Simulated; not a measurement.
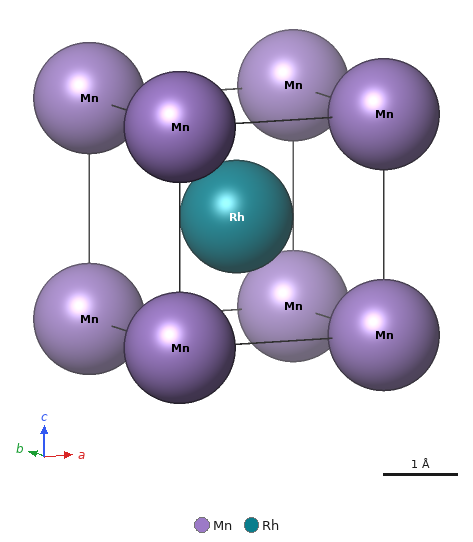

**Figure 1.** The input geometry (spheres-only view of the cell of the calculation, seen slightly off an axis).

## Geometry relaxation of MnRh (part 1 of 2)

MnRh (Pm-3m, 2 atoms in the cell), computed with DFT r2SCAN, scalar-relativistic, plane waves, PAW, spin-polarised.

The structure derives from an entry of the Crystallography Open Database. Figures and captions count atoms from 1; the log counts them from 0 in places.

**Input**
```yaml
crystal:
  lattice:
    - [3.044, 0.0, 0.0]
    - [0.0, 3.044, 0.0]
    - [0.0, 0.0, 3.044]
  atoms:
    - { symbol: Mn, position: [0.0, 0.0, 0.0], spin: 4.11 }
    - { symbol: Rh, position: [0.5, 0.5, 0.5], spin: 0.55 }
basis:
  ecutwfc: 500
kpoints:
  mp_grid: { grid: [12, 12, 12] }
hamiltonian:
  xc: r2scan
scf:
  occupations: { method: gaussian, width: 0.1 }
output:
  forces: true
  stress: true
  eigenvalues: true
  populations: true
magnetization:
  spin_polarized: true
relax:
  adjacent_minimum: "off"
  f_tol: 0.02
  max_steps: 70
  cell: { stress_tol: 0.1 }
```

Machine: 2 threads of Arm Neoverse V1, 24 GiB of memory available, shared host.

Run as:
```bash
dft run input.yaml --threads 2 --pin off --max-ram 5120MiB --backend cpu --events-out ev --progress --plain --runs-dir out
```

**Log**
```
Engine: dft, aarch64-unknown-linux-gnu
Pseudopotentials: kind: paw
Pseudopotential: Mn, paw, valence charge 15, recommended cutoff 500 eV (meta_gga), Mn.paw
Pseudopotential: Rh, paw, valence charge 17, recommended cutoff 500 eV (meta_gga), Rh.paw
Functional definition: r2SCAN
  parameter k0 = 0.174
  parameter k1 = 0.065
  parameter a1 = 4.9479
  exchange = r2scan_x(k0 = k0, k1 = k1, a1 = a1)
  correlation = r2scan_c
Crystal: 2 atoms, lattice volume = 28.206 Å³
Basis set: ecut = 500 eV, 739 PW (Γ), exchange–correlation on 96×96×96 points (64 copies of the dense FFT grid, shifted against one another)
Bands: 23, of which v1, the nominal top of the filled ones, is band 16 counted from 1 (15 counted from 0)
Symmetry: 48 space group operations
Space group: Pm-3m (ITA 221), of the structure as read, at distance tolerance 3.0e-5 Å
Magnetic group: BNS 221.92 (UNI 1594), of the structure as read, at distance tolerance 3.0e-5 Å
k-points: 84 of 1728
Non-local potential: Mn, projectors of the file, l = 0: 3, l = 1: 2, l = 2: 3, l = 3: 1
Non-local potential: Rh, projectors of the file, l = 0: 3, l = 1: 2, l = 2: 2, l = 3: 1
PAW form: soft (Blöchl's): semilocal exchange-correlation on the pseudo side does not see the compensation charge
PAW frozen core: Mn, regenerated for the run's functional (the file was generated under x = pbe(κ = 0.804, μ = 0.2195149727645171), c = pbe(β = 0.06672455060314922))
PAW frozen core: Rh, regenerated for the run's functional (the file was generated under x = pbe(κ = 0.804, μ = 0.2195149727645171), c = pbe(β = 0.06672455060314922))
PAW one-centre angular grid: Mn, 590 points (default); XC on 160 Gauss nodes
PAW one-centre angular grid: Rh, 590 points (default); XC on 160 Gauss nodes
Initial density: superposition of atomic densities (chi_scale 0.1, normalization cell)
Starting moments: Σ|m| = 4.66 μB on 2 of 2 sites
Initial wavefunctions: pseudopotential atomic-orbital guess
Functional: x = r2scan, c = r2scan; τ floored in thin density (d = 2e-4 eV/Å³)
SCF iter   1: F=—  HF=-10320.296340 eV  |F-HF|=—  |Δ(HF+E_count)|=         —  Δρ=4.78e-2 (↑4.35e-2 ↓4.78e-2)  dr2=2.02e0  dr2_τ=1.97e-2  dr2_m=1.00e-1  M=4.182 μB ∫|m|=4.235 μB  β_m=1.00  ethr=3.10e-3  ⟨swp⟩=4.8  Hψ=14705  notcnv=0
Mixer restart at iter 1: flushing history
preconditioner: auto → none  [metal: Δε(μ)=0.014 eV  Ē_g=9.621 eV  σ=0.100 eV  W_gap=0.08  n_scr=6 (ndim 8)  ℏωp=28.0 eV  f_vac=0.000  D(μ)=1.98/eV (n_scr^D=18)  sad-step TF]
SCF iter   2: F=—  HF=-10319.978000 eV  |F-HF|=—  |Δ(HF+E_count)|=   3.18e-1  Δρ=2.86e-2 (↑2.09e-2 ↓2.86e-2)  dr2=7.14e-1  dr2_τ=5.40e-3  dr2_m=1.42e-2  M=4.128 μB ∫|m|=4.318 μB  β_m=1.00  ethr=3.10e-3  ⟨swp⟩=2.1  Hψ=6296  notcnv=0  defer=248  κ⁻¹=1.0e0(r=1)
SCF iter   3: F=—  HF=-10320.021746 eV  |F-HF|=—  |Δ(HF+E_count)|=   4.37e-2  Δρ=8.89e-3 (↑8.89e-3 ↓6.38e-3)  dr2=2.29e-2  dr2_τ=1.36e-3  dr2_m=3.82e-3  M=4.118 μB ∫|m|=4.404 μB  β_m=1.00  ethr=2.23e-3  ⟨swp⟩=2.1  Hψ=6273  notcnv=0  defer=248  κ⁻¹=9.2e-2(r=2)
SCF iter   4: F=—  HF=-10320.065768 eV  |F-HF|=—  |Δ(HF+E_count)|=         —  Δρ=5.73e-3 (↑5.73e-3 ↓4.41e-3)  dr2=9.04e-3  dr2_τ=3.64e-4  dr2_m=4.27e-4  M=4.136 μB ∫|m|=4.403 μB  β_m=1.00  ethr=7.16e-5  ⟨swp⟩=1.9  Hψ=6459  notcnv=0  defer=245
Mixer restart at iter 4: flushing history
SCF iter   5: F=—  HF=-10320.087342 eV  |F-HF|=—  |Δ(HF+E_count)|=   2.16e-2  Δρ=3.88e-3 (↑3.88e-3 ↓3.31e-3)  dr2=4.62e-3  dr2_τ=2.26e-4  dr2_m=7.00e-5  M=4.143 μB ∫|m|=4.402 μB  β_m=1.00  ethr=2.82e-5  ⟨swp⟩=1.6  Hψ=4438  notcnv=0  defer=245  κ⁻¹=1.0e0(r=1)
SCF iter   6: F=—  HF=-10320.109036 eV  |F-HF|=—  |Δ(HF+E_count)|=   2.17e-2  Δρ=1.31e-3 (↑1.31e-3 ↓1.20e-3)  dr2=7.88e-4  dr2_τ=2.52e-5  dr2_m=6.74e-6  M=4.156 μB ∫|m|=4.406 μB  β_m=1.00  ethr=1.44e-5  ⟨swp⟩=2.0  Hψ=7385  notcnv=0  defer=248  κ⁻¹=1.0e-1(r=2)
SCF iter   7: F=—  HF=-10320.112629 eV  |F-HF|=—  |Δ(HF+E_count)|=   3.59e-3  Δρ=4.81e-4 (↑4.25e-4 ↓4.81e-4)  dr2=1.54e-4  dr2_τ=3.68e-6  dr2_m=5.01e-6  M=4.160 μB ∫|m|=4.409 μB  β_m=1.00  ethr=2.46e-6  ⟨swp⟩=2.0  Hψ=6935  notcnv=0  defer=248  κ⁻¹=6.9e-2(r=3)
SCF iter   8: F=—  HF=-10320.113218 eV  |F-HF|=—  |Δ(HF+E_count)|=   5.89e-4  Δρ=3.10e-4 (↑3.10e-4 ↓1.77e-4)  dr2=3.90e-5  dr2_τ=4.23e-7  dr2_m=2.00e-6  M=4.162 μB ∫|m|=4.411 μB  β_m=1.00  ethr=4.80e-7  ⟨swp⟩=2.1  Hψ=5791  notcnv=0  defer=248  κ⁻¹=3.5e-3(r=4)
SCF iter   9: F=—  HF=-10320.113453 eV  |F-HF|=—  |Δ(HF+E_count)|=   2.35e-4  Δρ=1.72e-4 (↑1.72e-4 ↓7.89e-5)  dr2=1.01e-5  dr2_τ=8.84e-8  dr2_m=1.28e-6  M=4.164 μB ∫|m|=4.412 μB  β_m=1.00  ethr=1.22e-7  ⟨swp⟩=2.5  Hψ=6203  notcnv=0  defer=248  κ⁻¹=6.5e-4(r=5)
SCF iter  10: F=—  HF=-10320.113507 eV  |F-HF|=—  |Δ(HF+E_count)|=   5.38e-5  Δρ=3.52e-5 (↑3.52e-5 ↓3.49e-5)  dr2=5.40e-7  dr2_τ=1.68e-8  dr2_m=9.64e-8  M=4.165 μB ∫|m|=4.413 μB  β_m=1.00  ethr=3.15e-8  ⟨swp⟩=2.3  Hψ=6385  notcnv=0  defer=248  κ⁻¹=1.6e-4(r=6)
SCF iter  11: F=—  HF=-10320.113508 eV  |F-HF|=—  |Δ(HF+E_count)|=   8.57e-7  Δρ=1.36e-5 (↑1.36e-5 ↓1.31e-5)  dr2=9.82e-8  dr2_τ=4.29e-9  dr2_m=7.65e-9  M=4.165 μB ∫|m|=4.413 μB  β_m=1.00  ethr=1.69e-9  ⟨swp⟩=2.4  Hψ=6321  notcnv=0  defer=248  κ⁻¹=1.3e-5(r=7)
SCF iter  12: F=—  HF=-10320.113508 eV  |F-HF|=—  |Δ(HF+E_count)|=   7.73e-8  Δρ=6.05e-6 (↑6.05e-6 ↓5.82e-6)  dr2=2.37e-8  dr2_τ=1.06e-9  dr2_m=4.90e-10  M=4.165 μB ∫|m|=4.413 μB  β_m=1.00  ethr=3.07e-10  ⟨swp⟩=2.4  Hψ=6107  notcnv=0  defer=248  κ⁻¹=7.0e-7(r=8)
SCF iter  13: F=-10320.113508 eV  HF=-10320.113508 eV  |F-HF|=3.08e-9  |Δ(HF+E_count)|=   9.98e-8  Δρ=4.56e-6 (↑4.56e-6 ↓2.50e-6)  dr2=8.66e-9  dr2_τ=1.22e-10  dr2_m=1.10e-9  M=4.165 μB ∫|m|=4.413 μB  ethr=7.41e-11  ⟨swp⟩=6.0  Hψ=14862  notcnv=0
SCF 1 converged in 13 iterations: F = -10320.113508 eV  dr2 = 8.66e-9
  greatest PAW one-centre occupation: 1.003 electrons in one spin orbital (limit 2), on the Mn atom at site 0 (counted from 0), in its partial waves of l = 1
relax step   1: F+E_penalty+E_count = -10320.11350770 eV  Δ(F+E_penalty+E_count) = +0.000e0 eV  max|allowed force component| = 8.612e-30 eV/Å  Δτ_max = 0.0000 Å  P = -3.670 GPa  Ω = 28.206 Å³  (13 SCF iters, dr2 threshold 1.00e-7 eV, accepted)
Crystal: 2 atoms, lattice volume = 27.444 Å³
Initial density: handed on by an earlier stage of this run
Starting moments: Σ|m| = 4.66 μB on 2 of 2 sites; this step starts from the density that it was given
Initial wavefunctions: those handed on with the density
iter 1 solved again at ethr=3.49e-5 eV; its pass at ethr=3.10e-3 eV (dr2=1.12e-2 eV) is discarded
SCF iter   1: F=—  HF=-10320.091872 eV  |F-HF|=—  |Δ(HF+E_count)|=         —  Δρ=6.21e-3 (↑6.21e-3 ↓5.19e-3)  dr2=1.65e-2  dr2_τ=7.13e-3  dr2_m=4.90e-3  M=4.121 μB ∫|m|=4.356 μB  β_m=1.00  ethr=3.49e-5  ⟨swp⟩=2.0  Hψ=20609  notcnv=0
eigensolver tolerance schedule calibrated: the retry pair's looser diagonalisation under-reported the residual by θ = 0.32 (0.17/decade); ethr = c·dr2/N_el runs at the constant in force after the calibration composes with the one it found (an armed cap, an earlier calibration), c = 3.7e-2
preconditioner: auto → none  [metal: Δε(μ)=0.028 eV  Ē_g=9.894 eV  σ=0.100 eV  W_gap=0.15  n_scr=6 (ndim 8)  ℏωp=28.4 eV  f_vac=0.000  D(μ)=1.20/eV (n_scr^D=6)]
SCF iter   2: F=—  HF=-10320.118698 eV  |F-HF|=—  |Δ(HF+E_count)|=   2.68e-2  Δρ=1.86e-3 (↑1.82e-3 ↓1.86e-3)  dr2=2.01e-3  dr2_τ=2.00e-4  dr2_m=2.85e-4  M=4.132 μB ∫|m|=4.368 μB  β_m=1.00  ethr=1.88e-5  ⟨swp⟩=2.0  Hψ=7722  notcnv=0  κ⁻¹=1.0e0(r=1)
SCF iter   3: F=—  HF=-10320.119399 eV  |F-HF|=—  |Δ(HF+E_count)|=   7.02e-4  Δρ=7.27e-4 (↑7.27e-4 ↓5.12e-4)  dr2=1.49e-4  dr2_τ=4.76e-6  dr2_m=1.91e-5  M=4.131 μB ∫|m|=4.369 μB  β_m=1.00  ethr=2.30e-6  ⟨swp⟩=2.1  Hψ=6285  notcnv=0  κ⁻¹=1.9e-2(r=2)
SCF iter   4: F=—  HF=-10320.119834 eV  |F-HF|=—  |Δ(HF+E_count)|=   4.35e-4  Δρ=3.87e-4 (↑3.87e-4 ↓3.60e-4)  dr2=5.36e-5  dr2_τ=3.25e-6  dr2_m=4.74e-6  M=4.130 μB ∫|m|=4.368 μB  β_m=1.00  ethr=1.70e-7  ⟨swp⟩=2.0  Hψ=6447  notcnv=0  κ⁻¹=7.3e-4(r=3)
SCF iter   5: F=—  HF=-10320.120153 eV  |F-HF|=—  |Δ(HF+E_count)|=   3.18e-4  Δρ=1.49e-4 (↑1.25e-4 ↓1.49e-4)  dr2=1.87e-5  dr2_τ=4.71e-7  dr2_m=2.92e-7  M=4.130 μB ∫|m|=4.369 μB  β_m=1.00  ethr=6.13e-8  ⟨swp⟩=2.0  Hψ=6526  notcnv=0  κ⁻¹=3.3e-4(r=4)
SCF iter   6: F=—  HF=-10320.120276 eV  |F-HF|=—  |Δ(HF+E_count)|=   1.23e-4  Δρ=5.94e-5 (↑5.94e-5 ↓4.44e-5)  dr2=2.01e-6  dr2_τ=4.88e-8  dr2_m=1.08e-7  M=4.130 μB ∫|m|=4.369 μB  β_m=1.00  ethr=2.14e-8  ⟨swp⟩=2.0  Hψ=6421  notcnv=0  κ⁻¹=2.8e-5(r=5)
SCF iter   7: F=—  HF=-10320.120298 eV  |F-HF|=—  |Δ(HF+E_count)|=   2.23e-5  Δρ=4.40e-5 (↑4.40e-5 ↓3.69e-5)  dr2=1.37e-6  dr2_τ=1.61e-8  dr2_m=3.74e-8  M=4.131 μB ∫|m|=4.369 μB  β_m=1.00  ethr=2.30e-9  ⟨swp⟩=2.0  Hψ=6532  notcnv=0  κ⁻¹=1.7e-6(r=6)
SCF iter   8: F=—  HF=-10320.120311 eV  |F-HF|=—  |Δ(HF+E_count)|=   1.28e-5  Δρ=1.72e-5 (↑1.72e-5 ↓1.63e-5)  dr2=1.25e-7  dr2_τ=2.69e-9  dr2_m=2.90e-8  M=4.131 μB ∫|m|=4.369 μB  β_m=1.00  ethr=1.56e-9  ⟨swp⟩=2.0  Hψ=6551  notcnv=0  κ⁻¹=5.2e-7(r=7)
SCF iter   9: F=—  HF=-10320.120312 eV  |F-HF|=—  |Δ(HF+E_count)|=   9.00e-7  Δρ=6.17e-6 (↑6.17e-6 ↓4.67e-6)  dr2=1.52e-8  dr2_τ=4.10e-10  dr2_m=2.75e-9  M=4.131 μB ∫|m|=4.369 μB  β_m=1.00  ethr=1.43e-10  ⟨swp⟩=2.3  Hψ=6438  notcnv=0  κ⁻¹=1.9e-7(r=8)
SCF iter  10: F=-10320.120312 eV  HF=-10320.120312 eV  |F-HF|=1.31e-8  |Δ(HF+E_count)|=   2.37e-7  Δρ=5.19e-6 (↑5.19e-6 ↓3.25e-6)  dr2=2.31e-8  dr2_τ=1.47e-10  dr2_m=3.32e-10  M=4.131 μB ∫|m|=4.369 μB  ethr=1.74e-11  ⟨swp⟩=1.9  Hψ=11482  notcnv=0
the search or the solves at the SCF's close seem to have found levels that the self-consistency loop had missed (the run counts 2). By its estimate they hold under 1e-12 electrons; where the run keeps them, the occupations were computed again with them
SCF 2 converged in 10 iterations: F = -10320.120312 eV  dr2 = 2.31e-8
relax step   2: F+E_penalty+E_count = -10320.12031222 eV  Δ(F+E_penalty+E_count) = -6.805e-3 eV  max|allowed force component| = 3.090e-30 eV/Å  Δτ_max = 0.0000 Å  P = +1.151 GPa  Ω = 27.444 Å³  energy of the carried Pulay correction = +4.238e-4 eV  (10 SCF iters, dr2 threshold 2.00e-7 eV, accepted)
Crystal: 2 atoms, lattice volume = 27.622 Å³
iter 1 solved again at ethr=2.08e-6 eV; its pass at ethr=3.10e-3 eV (dr2=6.67e-4 eV) is discarded
SCF iter   1: F=—  HF=-10320.119140 eV  |F-HF|=—  |Δ(HF+E_count)|=         —  Δρ=1.63e-3 (↑1.63e-3 ↓1.07e-3)  dr2=8.92e-4  dr2_τ=4.06e-4  dr2_m=2.74e-4  M=4.142 μB ∫|m|=4.382 μB  β_m=1.00  ethr=2.08e-6  ⟨swp⟩=2.0  Hψ=18871  notcnv=0
preconditioner: auto → none  [metal: Δε(μ)=0.021 eV  Ē_g=9.816 eV  σ=0.100 eV  W_gap=0.12  n_scr=0 (ndim 8)  ℏωp=28.3 eV  f_vac=0.000  D(μ)=1.37/eV (n_scr^D=18)]
SCF iter   2: F=—  HF=-10320.120611 eV  |F-HF|=—  |Δ(HF+E_count)|=   1.47e-3  Δρ=3.83e-4 (↑3.75e-4 ↓3.83e-4)  dr2=4.17e-5  dr2_τ=8.15e-6  dr2_m=1.91e-5  M=4.139 μB ∫|m|=4.379 μB  β_m=1.00  ethr=2.08e-6  ⟨swp⟩=2.0  Hψ=6317  notcnv=0  κ⁻¹=1.0e0(r=1)
SCF iter   3: F=—  HF=-10320.120681 eV  |F-HF|=—  |Δ(HF+E_count)|=   7.06e-5  Δρ=1.64e-4 (↑1.64e-4 ↓1.34e-4)  dr2=7.83e-6  dr2_τ=3.89e-7  dr2_m=9.76e-7  M=4.139 μB ∫|m|=4.379 μB  β_m=1.00  ethr=1.30e-7  ⟨swp⟩=2.3  Hψ=6328  notcnv=0  κ⁻¹=1.2e-2(r=2)
SCF iter   4: F=—  HF=-10320.120726 eV  |F-HF|=—  |Δ(HF+E_count)|=   4.44e-5  Δρ=8.62e-5 (↑8.62e-5 ↓8.24e-5)  dr2=3.22e-6  dr2_τ=1.74e-7  dr2_m=1.57e-7  M=4.138 μB ∫|m|=4.379 μB  β_m=1.00  ethr=2.45e-8  ⟨swp⟩=2.0  Hψ=6110  notcnv=0  κ⁻¹=4.7e-4(r=3)
SCF iter   5: F=—  HF=-10320.120770 eV  |F-HF|=—  |Δ(HF+E_count)|=   4.46e-5  Δρ=3.99e-5 (↑3.98e-5 ↓3.99e-5)  dr2=1.40e-6  dr2_τ=2.22e-8  dr2_m=4.52e-8  M=4.138 μB ∫|m|=4.379 μB  β_m=1.00  ethr=1.01e-8  ⟨swp⟩=2.0  Hψ=6436  notcnv=0  κ⁻¹=1.3e-4(r=4)
SCF iter   6: F=—  HF=-10320.120791 eV  |F-HF|=—  |Δ(HF+E_count)|=   2.11e-5  Δρ=3.41e-5 (↑3.41e-5 ↓2.29e-5)  dr2=8.17e-7  dr2_τ=5.89e-9  dr2_m=2.16e-8  M=4.138 μB ∫|m|=4.379 μB  β_m=1.00  ethr=4.36e-9  ⟨swp⟩=2.0  Hψ=6267  notcnv=0  κ⁻¹=2.7e-5(r=5)
SCF iter   7: F=—  HF=-10320.120806 eV  |F-HF|=—  |Δ(HF+E_count)|=   1.45e-5  Δρ=2.16e-5 (↑2.16e-5 ↓1.21e-5)  dr2=2.75e-7  dr2_τ=1.79e-9  dr2_m=1.17e-8  M=4.138 μB ∫|m|=4.379 μB  β_m=1.00  ethr=2.55e-9  ⟨swp⟩=2.0  Hψ=6478  notcnv=0  κ⁻¹=8.8e-6(r=6)
SCF iter   8: F=—  HF=-10320.120811 eV  |F-HF|=—  |Δ(HF+E_count)|=   4.88e-6  Δρ=4.25e-6 (↑4.25e-6 ↓3.44e-6)  dr2=3.52e-9  dr2_τ=3.45e-10  dr2_m=1.28e-9  M=4.137 μB ∫|m|=4.379 μB  β_m=1.00  ethr=8.58e-10  ⟨swp⟩=2.0  Hψ=6532  notcnv=0  κ⁻¹=3.8e-7(r=7)
SCF iter   9: F=—  HF=-10320.120811 eV  |F-HF|=—  |Δ(HF+E_count)|=   3.12e-8  Δρ=1.72e-6 (↑1.72e-6 ↓1.66e-6)  dr2=1.26e-9  dr2_τ=5.27e-11  dr2_m=8.58e-11  M=4.137 μB ∫|m|=4.379 μB  β_m=1.00  ethr=1.10e-11  ⟨swp⟩=2.0  Hψ=6488  notcnv=0  κ⁻¹=1.8e-7(r=8)
SCF iter  10: F=-10320.120811 eV  HF=-10320.120811 eV  |F-HF|=6.49e-8  |Δ(HF+E_count)|=   6.29e-8  Δρ=7.23e-6 (↑6.65e-6 ↓7.23e-6)  dr2=7.11e-8  dr2_τ=4.45e-10  dr2_m=1.53e-10  M=4.137 μB ∫|m|=4.379 μB  ethr=3.94e-12  ⟨swp⟩=1.5  Hψ=11137  notcnv=0
SCF 3 converged in 10 iterations: F = -10320.120811 eV  dr2 = 7.11e-8
relax step   3: F+E_penalty+E_count = -10320.12081067 eV  Δ(F+E_penalty+E_count) = -4.985e-4 eV  max|allowed force component| = 6.442e-30 eV/Å  Δτ_max = 0.0000 Å  P = -0.064 GPa  Ω = 27.622 Å³  energy of the carried Pulay correction = +3.237e-4 eV  (10 SCF iters, dr2 threshold 2.00e-7 eV, accepted)
Initial wavefunctions: pseudopotential atomic-orbital guess (no wavefunctions were taken with the density)
iter 1 solved again at ethr=9.63e-10 eV; its pass at ethr=3.10e-3 eV (dr2=3.08e-7 eV) is discarded
```
